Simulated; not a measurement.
# Single-point calculation of AlSiH₅O

System: AlSiH₅O.
Method: RKS PBE0-D4/def2-TZVPP.

The geometry comes from this level: PBE0-D4/def2-TZVP.

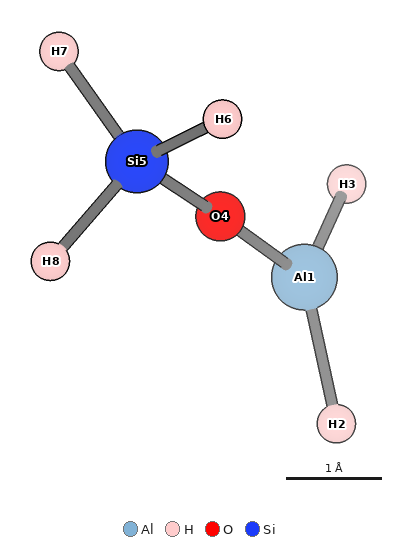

*The structure (ball-and-stick view, seen at a tilt; atoms are numbered from 1 in the order of the input). Sticks mark near contacts.*

Bond lengths as drawn: Al–H 1.58 Å, Al–O 1.68 Å, H–Si 1.49 Å and O–Si 1.62 Å.

Key numbers:

```csv
quantity,value
outcome,converged
total energy,−16597.7525 eV
mean-field energy,−16597.6410 eV
dispersion energy,−0.1116 eV
SCF solution under orbital rotations,stable
HOMO,−8.24 eV
LUMO,−1.18 eV
hardware,"4 threads of AMD EPYC, 180 GiB of memory available, shared host"
wall time,2.8 s (CPU time 9.1 s)
peak memory,0.56 GiB
```

Input:
```yaml
crystal:
  periodic: [false, false, false]
  atoms:
    - {symbol: Al, position_ang: [-0.478445, -0.673510, -1.512896]}
    - {symbol: H, position_ang: [-0.240388, -2.228909, -1.646848]}
    - {symbol: H, position_ang: [-0.469408, 0.330819, -2.731367]}
    - {symbol: O, position_ang: [-0.756843, -0.046740, 0.022457]}
    - {symbol: Si, position_ang: [-1.049504, 0.520952, 1.514547]}
    - {symbol: H, position_ang: [0.230813, 0.885780, 2.177463]}
    - {symbol: H, position_ang: [-1.915710, 1.728235, 1.447210]}
    - {symbol: H, position_ang: [-1.737348, -0.511221, 2.335728]}
basis:
  gaussian: {orbitals: def2-TZVPP}
hamiltonian: {xc: pbe0, dispersion: d4}
output: {orbitals: {seedname: orbitals}}
```

Command:
```bash
dft run in.yaml --threads 4 --pin off --events-out ev --progress --plain --max-ram 9574MiB
```

Output:
```
Functional definition: PBE0
  name "PBE0"
  cite "Adamo & Barone, J. Chem. Phys. 110, 6158 (1999) doi:10.1063/1.478522"
  cite "Perdew, Burke & Ernzerhof, Phys. Rev. Lett. 77, 3865 (1996) doi:10.1103/PhysRevLett.77.3865"
  parent pbe
  parameter a = 0.25
  parameter kappa = 0.804
  parameter beta = 0.06672455060314922
  exchange = (1 - a)*pbe_x(kappa = kappa, mu = beta*pi^2/3) + a*exact_x
  correlation = pbe_c(beta = beta)
1037 factors; their error is unknown
mean field evaluation 1: about -16592.2172 eV, gradient 5.8e1 eV
mean field evaluation 2: about -16574.6655 eV, gradient 1.1e2 eV
mean field evaluation 4: about -16597.6085 eV, gradient 1.2e0 eV
mean field evaluation 8: about -16597.6409 eV, gradient 1.7e-1 eV
mean field -16597.64091532 eV, -609.9520533528 hartree, gradient 4.7e-5 eV, S^2 0.000000; 0 other end points of the search recorded, 0 dependent functions left out
reference -16597.64095188 eV, -609.9520546963 hartree; 20, 20 occupied and 165, 165 virtual orbitals, 1037 factors
Total energy: -16597.75251925 eV, -609.9561547217 hartree
```

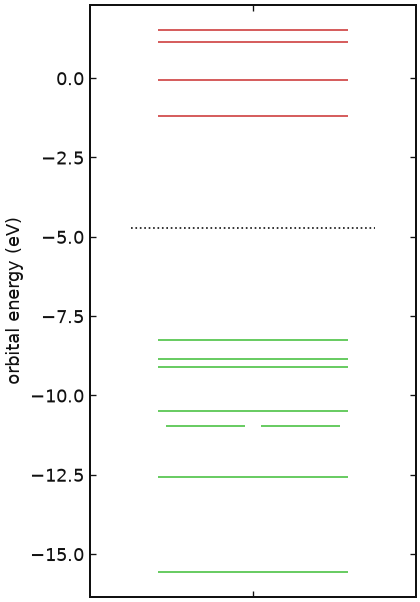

*Orbital energies near the frontier; the dotted line parts filled from empty levels, and levels within 0.02 eV of each other stand side by side.*

Highest filled −8.24 eV, lowest empty −1.18 eV, 7.06 eV apart.
